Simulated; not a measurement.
# The band structure of SiO₂

SiO₂, tetragonal, space group I4̄2d (No. 122), a = 4.982 Å and c = 7.336 Å. The bands below were taken from an r²SCAN calculation by the program (a plane-wave cutoff of 600 eV and 6 × 6 × 6 k-points). Dots are the computed points. Zero is the top of the valence band.

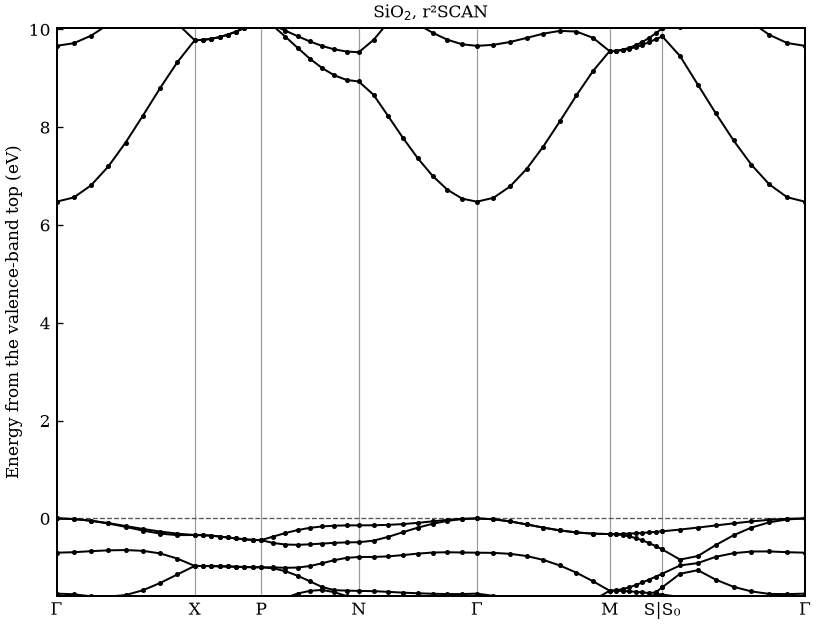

Both band edges lie at Γ on this path. The gap is 6.48 eV and direct on this path, to within 0.01 eV. This is not the usual form of SiO₂, which has the space group P3₁21.

| point | highest filled (eV) | lowest empty (eV) | difference (eV) |
| --- | --- | --- | --- |
| Γ | 0.00 | 6.48 | 6.48 |
| X | −0.34 | 9.78 | 10.12 |
| P | −0.44 | 10.18 | 10.62 |
| N | −0.14 | 8.94 | 9.08 |
| M | −0.32 | 9.56 | 9.88 |
| S | −0.26 | 9.86 | 10.12 |
| S₀ | −0.26 | 9.86 | 10.12 |

Some of these levels lie outside the frame of the plot.

Cost of the run (SCF, dense-mesh levels and bands, from a saved state, r2SCAN, SiO2, 6 atoms, k-mesh 6×6×6, cutoff 600 eV, dense mesh 12×12×12): 14 s of wall time on 8 threads of Arm Neoverse V2, shared host. The earlier runs whose files it reads are not counted.
